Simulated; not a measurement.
# Be_Si in SiO2 (P3_121): charge-transition levels and formation energies

Aim: at which Fermi levels does Be_Si in SiO2 (P3_121) change its charge? The model is a cell of 72 host atoms with 1 Si taken out and 1 Be put in.

Program: an electronic-structure code. Level of theory: place-levels on r2SCAN runs: charge-transition levels and formation energies with image-charge correction and potential alignment at the atomic sites; PAW set soft_1. Results are calculated unless marked as measured.

## Step 1: Set-up

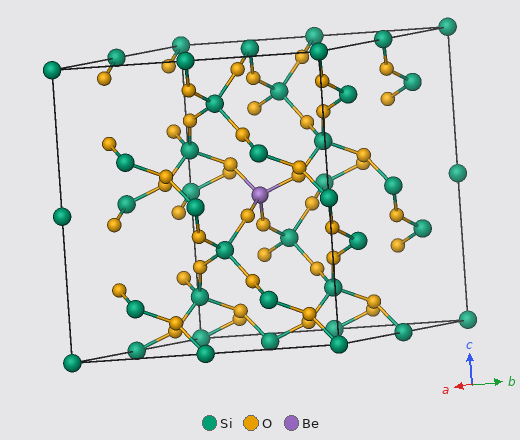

Start, viewed slightly off an axis; silicon teal, oxygen orange, beryllium purple. Bonds to atoms that aren't drawn are left out. Some periodic images of atoms are drawn too.

The cell holds 72 atoms: 23 Si, 48 O and 1 Be. Cell: a = 9.842 Å, b = 9.842 Å, c = 10.833 Å, α = 90.0°, β = 90.0°, γ = 120.0°. It derives from SiO2 (space group P3_121). Nearest the centre at fractional (0.266, 0.266, 0.500): Be10 at 0.00 Å, O9 at 1.61 Å, O14 at 1.61 Å, O16 at 1.62 Å, O4 at 1.62 Å, Si30 at 3.06 Å, Si38 at 3.06 Å, Si12 at 3.06 Å.

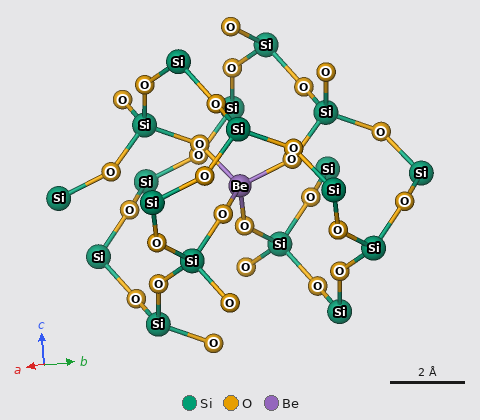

The atoms within 5 Å of the centre.

Known beforehand: the electronic dielectric constant, (2.49, 2.49, 2.52), and the static one, (4.64, 4.64, 4.86), computed on the host (DFPT, PBEsol, on the r2SCAN cell), and a cell off the functional's own equilibrium shifts the ionic part.

The cell's shortest repeat is 9.8 Å.

## Step 2: What was run first

Levels follow from differences of total energies between charge states, each relaxed by itself.

Each atom starts 0.05 Å or so off its site in a random direction: a symmetric start keeps its symmetry, and would miss off-centre moves and Jahn–Teller distortions. Forces are taken at one point at (¼, ¼, ¼). The cell holds 2 electrons more than the neutral one, with a uniform background that keeps it neutral on the whole.

The sampling was tested on the host first: at the k-points planned (1x1x1 shifted 0.25 0.25 0.25) its energy lies 0.000 eV an atom from the dense-mesh value, under the bound of 0.02 eV set for this test; that bounds the host's error, not the defect's.

One of the inputs; charge, spin and start change from state to state.

Input file qm2.relax/input.yaml:

```yaml
crystal:
  lattice:
    - [9.84220413, 0.0, 0.0]
    - [-4.92110207, 8.52359881, 0.0]
    - [0.0, 0.0, 10.83306953]
  atoms:
    - { symbol: Si, position: [0.26551436, 0.26551436, 0.0] }
    - { symbol: Si, position: [0.0, 0.23448564, 0.33333333] }
[... 1 atom line left out ...]
    - { symbol: O, position: [0.13451903, 0.2066065, 0.39229212] }
[... 1 atom line left out ...]
    - { symbol: O, position: [0.07208747, 0.36548097, 0.22562545] }
[... 1 atom line left out ...]
    - { symbol: O, position: [0.36548097, 0.07208747, 0.27437455] }
    - { symbol: O, position: [0.42791253, 0.2933935, 0.44104122] }
    - { symbol: Be, position: [0.26551436, 0.26551436, 0.5] }
[... 1 atom line left out ...]
    - { symbol: Si, position: [0.23448564, 0.0, 0.66666667] }
[... 1 atom line left out ...]
    - { symbol: O, position: [0.2933935, 0.42791253, 0.55895878] }
    - { symbol: O, position: [0.07208747, 0.36548097, 0.72562545] }
    - { symbol: O, position: [0.2066065, 0.13451903, 0.60770788] }
    - { symbol: O, position: [0.36548097, 0.07208747, 0.77437455] }
[... 8 atom lines left out ...]
    - { symbol: O, position: [0.36548097, 0.57208747, 0.27437455] }
[... 3 atom lines left out ...]
    - { symbol: Si, position: [0.23448564, 0.5, 0.66666667] }
[... 1 atom line left out ...]
    - { symbol: O, position: [0.2933935, 0.92791253, 0.55895878] }
[... 1 atom line left out ...]
    - { symbol: O, position: [0.2066065, 0.63451903, 0.60770788] }
    - { symbol: O, position: [0.36548097, 0.57208747, 0.77437455] }
[... 2 atom lines left out ...]
    - { symbol: Si, position: [0.5, 0.23448564, 0.33333333] }
[... 3 atom lines left out ...]
    - { symbol: O, position: [0.57208747, 0.36548097, 0.22562545] }
[... 2 atom lines left out ...]
    - { symbol: O, position: [0.92791253, 0.2933935, 0.44104122] }
[... 5 atom lines left out ...]
    - { symbol: O, position: [0.57208747, 0.36548097, 0.72562545] }
[... 20 atom lines left out ...]
    - { symbol: O, position: [0.92791253, 0.7933935, 0.94104122] }
  host:
    repeats: [2, 2, 2]
    atoms:
      - { symbol: Si, position: [0.53102872, 0.53102872, 0.0] }
      - { symbol: Si, position: [0.0, 0.46897128, 0.66666667] }
      # ... 7 more atoms of the perfect host
total_charge: -2
basis:
  ecutwfc: 500
  xc_grid: 2
hamiltonian:
  xc: r2scan
  pseudopotentials: { kind: paw, paw: { folder: soft_1 } }
kpoints:
  mp_grid: { grid: [1, 1, 1], shift: [0.25, 0.25, 0.25] }
scf:
  occupations: { method: fixed }
  max_iter: 100
output:
  forces: true
  charged_corrections:
    epsilon: [2.49, 2.49, 2.52]
    static_epsilon: [4.64, 4.64, 4.86]
    defect_position: [0.265514, 0.265514, 0.5]
relax:
  f_tol: 0.02
  max_steps: 80
  random_displacement: { amplitude: 0.05, seed: 5764 }
checkpoint:
  write: "../qm2.relax.run"
  compress: false
  write_wavefunctions: true
  write_every: 100000
```

Command:

```bash
$ dft run input.yaml --threads 4 --pin off --max-ram 15073MiB --backend cpu --events-out ev --progress --plain --runs-dir out
```

The relaxed structure is kept and the sampling changed to a 2×2×2 shifted mesh.

The run of this state that the levels use, under r2SCAN:

Input file qm2.point/input.yaml:

```yaml
crystal:
  checkpoint: "../qm2.relax.run"
  host: checkpoint
total_charge: -2
basis:
  ecutwfc: 500
  xc_grid: 2
hamiltonian:
  xc: r2scan
  pseudopotentials: { kind: paw, paw: { folder: soft_1 } }
kpoints:
  mp_grid: { grid: [2, 2, 2], shift: [0.5, 0.5, 0.5] }
scf:
  occupations: { method: fermi_dirac, width: 0.01 }
  max_iter: 100
output:
  forces: true
  eigenvalues: true
  charged_corrections:
    epsilon: [2.49, 2.49, 2.52]
    static_epsilon: [4.64, 4.64, 4.86]
    defect_position: [0.265514, 0.265514, 0.5]
  eigenstates: { localisation: true }
  populations: true
  band_densities: [{ bands: [v1, v1] }, { bands: [c1, c1] }]
  write_density: true
  write_potential: true
  volumetric_format: npy
  elf: true
checkpoint:
  read: "../qm2.relax.run"
  write: "../qm2.point.run"
  compress: false
  write_wavefunctions: false
  write_every: 100000
```

Relaxations under r2SCAN at one point at (¼, ¼, ¼); times on 4 threads of Arm Neoverse V1, shared host:

```csv
charge,moment (μB),occupations,outcome,steps,largest displacement against the far atoms (Å),time
−2,0,fixed,converged,8,0.16,2.6 min
−1,1,fixed,converged,8,0.09,7.6 min
0,0,fixed,converged,10,0.06,5 min
0,2,fixed,converged,9,0.18,8.3 min
+1,1,fixed,converged,9,0.12,8.5 min
+1,3,fixed,converged,11,0.17,9.2 min
```

Single points under r2SCAN at a 2×2×2 shifted mesh; times on 4 threads of Arm Neoverse V1, shared host:

```csv
charge,moment (μB),occupations,outcome,time
−2,0,fermi-dirac,converged,1.8 min
−1,1,fermi-dirac,converged,4.8 min
0,0,fermi-dirac,converged,2.4 min
0,2,fermi-dirac,converged,5.4 min
+1,1,fermi-dirac,converged,4.5 min
+1,3,fermi-dirac,converged,5.2 min
```

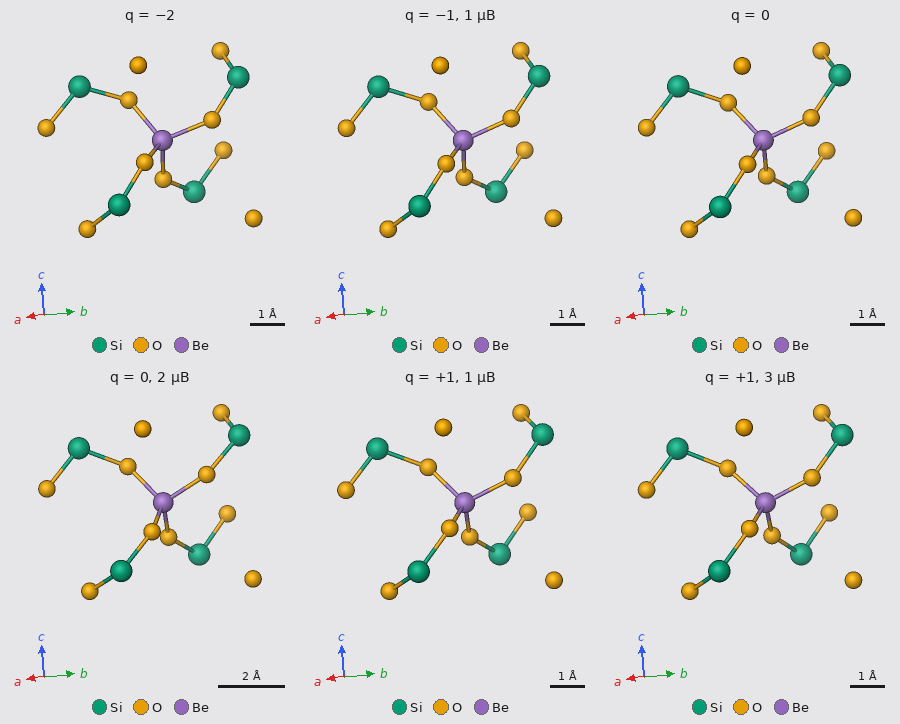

The structures near the centre after relaxation with r2SCAN, by charge. Bonds to atoms that aren't drawn are left out.

Distances (Å) from Be10 to the nearest atoms after relaxation with r2SCAN:

```csv
charge,moment (μB),1.,2.,3.,4.,5.,6.
−2,0,O 1.62,O 1.62,O 1.63,O 1.63,Si 2.96,Si 2.96
−1,1,O 1.59,O 1.60,O 1.62,O 1.62,Si 2.99,Si 2.99
0,0,O 1.60,O 1.60,O 1.60,O 1.60,Si 3.02,Si 3.02
0,2,O 1.57,O 1.57,O 1.60,O 1.60,Si 3.04,Si 3.04
+1,1,O 1.56,O 1.57,O 1.63,O 1.64,Si 3.07,Si 3.07
+1,3,O 1.57,O 1.58,O 1.60,O 1.60,Si 3.09,Si 3.09
```

## Step 3: Levels against the band edges, r2SCAN

A charged cell interacts with its images and the background, and its potential has another zero than the host's. place-levels removes the first by a point-charge model, screened by the static dielectric constant since the ions have relaxed around the charge, and the second by comparing potentials at atoms far from the defect.

The host is a run of the defect-free crystal in the same cutoffs, grids and k-points, so that basis and sampling errors cancel in part in the differences. The host is run in a cell of 9 atoms on a matching mesh. Its band edges are searched through the zone by a band path, so the gap is smaller than, or equal to, that on the mesh. Chemical potentials are energies per atom of Si (diamond) and Be (hcp), run with the same functional and cutoff.

Input file levels.point.yaml:

```yaml
host:
  run: host.point.run
states: [qm2.point.run, qm1_M1.point.run, q0.point.run, q0_M2.point.run, qp1_M1.point.run, qp1_M3.point.run]
geometry_from:
  qm2.point.run: qm2.relax.run
  qm1_M1.point.run: qm1_M1.relax.run
  q0.point.run: q0.relax.run
  q0_M2.point.run: q0_M2.relax.run
  qp1_M1.point.run: qp1_M1.relax.run
  qp1_M3.point.run: qp1_M3.relax.run
  host.point.run: host.relax.run
chemical_potentials:
  Si:
    energy: -639.06578
    dataset: <sha256 of the dataset>
  Be:
    energy: -93.340556
    dataset: "<sha256 of the dataset>"
epsilon: [2.49, 2.49, 2.52]
static_epsilon: [4.64, 4.64, 4.86]
vertical:
  - { from: qm2.point.run, to: qm2.point_neutral.run }
  - { from: qm1_M1.point.run, to: qm1_M1.point_neutral.run }
  - { from: qp1_M1.point.run, to: qp1_M1.point_neutral.run }
  - { from: qp1_M3.point.run, to: qp1_M3.point_neutral.run }
```

Command:

```bash
$ dft place-levels levels.point.yaml -- --threads 4 --pin off --max-ram 15073MiB
```

Numbers of over 12 decimals in the logs are rounded to 6 here.

Output:

```text
[... repeated set-up lines and file paths are left out, and long positions are rounded to six places ...]
(+1/0) 0.073 eV above the valence edge, 6.528 eV under the conduction edge
(0/-1) 1.317 eV above the valence edge, 5.285 eV under the conduction edge
(-1/-2) 2.655 eV above the valence edge, 3.947 eV under the conduction edge
formation energy of charge +1: +6.724 eV with the Fermi level at the valence edge
formation energy of charge 0: +6.797 eV with the Fermi level at the valence edge
formation energy of charge -1: +8.114 eV with the Fermi level at the valence edge
formation energy of charge -2: +10.768 eV with the Fermi level at the valence edge
vertical -2 to 0: no energy, since no alignment is typed
  the change from vertical[0].from (qm2.point.run) to vertical[0].to (qm2.point_neutral.run): by its potential at epsilon [2.49, 2.49, 2.52] it stands at 0.264 0.264 0.501, with an rms radius of about 3.3 Å (1.7 1.7 2.3 Å across the planes of the cell's [...]
vertical -1 to 0: no energy, since no alignment is typed
  the change from vertical[1].from (qm1_M1.point.run) to vertical[1].to (qm1_M1.point_neutral.run): by its spins about the atoms it stands at 0.239 0.239 0.499, with an rms radius of about 2.3 Å (1.3 1.3 1.5 Å across the planes of the cell's vectors); [...]
vertical +1 to 0: no energy, since no alignment is typed
  the change from vertical[2].from (qp1_M1.point.run) to vertical[2].to (qp1_M1.point_neutral.run): by its potential at epsilon [2.49, 2.49, 2.52] it stands at 0.319 0.327 0.495, with an rms radius of about 2.2 Å (1.0 1.0 1.6 Å across the planes of the cell's [...]
vertical +1 to 0: no energy, since no alignment is typed
  the change from vertical[3].from (qp1_M3.point.run) to vertical[3].to (qp1_M3.point_neutral.run): by its potential at epsilon [2.49, 2.49, 2.52] it stands at 0.294 0.302 0.497, with an rms radius of about 2.3 Å (1.1 1.1 1.7 Å across the planes of the cell's [...]
  edges by r2scan, gap 6.602 eV; the host is sampled to repeats of 19.68 Å
  the defect's cells are sampled to repeats of 19.68 Å, like sampling
  charge +1: -42171.9643 eV with its correction of +0.187 eV, at epsilon [4.64, 4.64, 4.86], aligned at sites: -0.2607 eV, mean over 31 atomic sites at or beyond 4.92 Å from the defect at [0.2655, 0.2655, 0.5000], with +0.000240 for the charge's moments and [...]
  charge 0: +0.000 eV for its dipole among its images, +0.000 omitted
  charge -1: -42166.5538 eV with its correction of +0.551 eV, at epsilon [4.64, 4.64, 4.86], aligned at sites: -0.1029 eV, mean over 31 atomic sites at or beyond 4.92 Å from the defect at [0.2655, 0.2655, 0.5000], with +0.005378 for the charge's moments and [...]
  charge -2: -42161.8887 eV with its correction of +1.881 eV, at epsilon [4.64, 4.64, 4.86], aligned at sites: -0.0447 eV, mean over 31 atomic sites at or beyond 4.92 Å from the defect at [0.2655, 0.2655, 0.5000], with +0.009946 for the charge's moments and [...]
  charge +1: states[4] (qp1_M1.point.run) stands 0.103 eV higher, with a moment of 1.00 μB against 3.00
  charge 0: states[2] (q0.point.run) stands 0.588 eV higher, with a moment of 0.00 μB against 2.00
  states[2] (q0.point.run): levels filled in part (TS 0.011 eV): its energy is of no whole electron's
  of states[5] (qp1_M3.point.run): its displacements don't fall off away from the defect: farther atoms stand 0.026 Å off the host's places. [...]
  of states[3] (q0_M2.point.run): its displacements don't fall off away from the defect: farther atoms stand 0.028 Å off the host's places. [...]
  of states[1] (qm1_M1.point.run): its displacements don't fall off away from the defect: farther atoms stand 0.025 Å off the host's places. [...]
  of states[0] (qm2.point.run): it parts from the run at its places by a charge that spreads by about 2.3 Å along one vector (1.9 Å or more is wide), by its potential at epsilon [2.49, 2.49, 2.52], taken for that of held ions (one typed too small widens it), [...]
  of states[4] (qp1_M1.point.run): its displacements don't fall off away from the defect: farther atoms stand 0.021 Å off the host's places. [...]
  of states[2] (q0.point.run): its displacements don't fall off away from the defect: farther atoms stand 0.015 Å off the host's places. [...]
  of vertical[0].from (qm2.point.run): its displacements don't fall off away from the defect: farther atoms stand 0.038 Å off the host's places. [...]
  vertical[0].to (qm2.point_neutral.run): levels filled in part (TS 0.018 eV): its energy is of no whole electron's
  of vertical[0].to (qm2.point_neutral.run): its displacements don't fall off away from the defect: farther atoms stand 0.038 Å off the host's places. [...]
  of vertical[1].from (qm1_M1.point.run): its displacements don't fall off away from the defect: farther atoms stand 0.025 Å off the host's places. [...]
  vertical[1].to (qm1_M1.point_neutral.run): levels filled in part (TS 0.015 eV): its energy is of no whole electron's
  of vertical[1].to (qm1_M1.point_neutral.run): its displacements don't fall off away from the defect: farther atoms stand 0.025 Å off the host's places. [...]
  of vertical[2].from (qp1_M1.point.run): its displacements don't fall off away from the defect: farther atoms stand 0.021 Å off the host's places. [...]
  vertical[2].to (qp1_M1.point_neutral.run): levels filled in part (TS 0.015 eV): its energy is of no whole electron's
  of vertical[2].to (qp1_M1.point_neutral.run): its displacements don't fall off away from the defect: farther atoms stand 0.021 Å off the host's places. [...]
  of vertical[3].from (qp1_M3.point.run): its displacements don't fall off away from the defect: farther atoms stand 0.026 Å off the host's places. [...]
  vertical[3].to (qp1_M3.point_neutral.run): levels filled in part (TS 0.022 eV): its energy is of no whole electron's
  of vertical[3].to (qp1_M3.point_neutral.run): its displacements don't fall off away from the defect: farther atoms stand 0.026 Å off the host's places. [...]
```

Elapsed: 0.67 s, on 4 threads of Arm Neoverse V1, shared host.

[end of part 1 of 2]

[Logs are printed without paths, hosts, clocks, repeated set-up lines and the standing remarks that a program may print on its own settings, such as how far it seeks lower states.]

[Hosts, paths, dates, database ids (printed as entryN), source tags and the programs' standing remarks are cut or masked in the printed files.]

[Where a table of states has a column of steps, it counts the stored structures, which are thinned; the runs took as many ionic steps or more.]

[A defect's name tells the site on which it was built; relaxed atoms can leave that site.]

[For some hosts the program warned that the k-mesh of the response run may be too coarse for force constants and the static dielectric constant; such warnings are not shown here.]
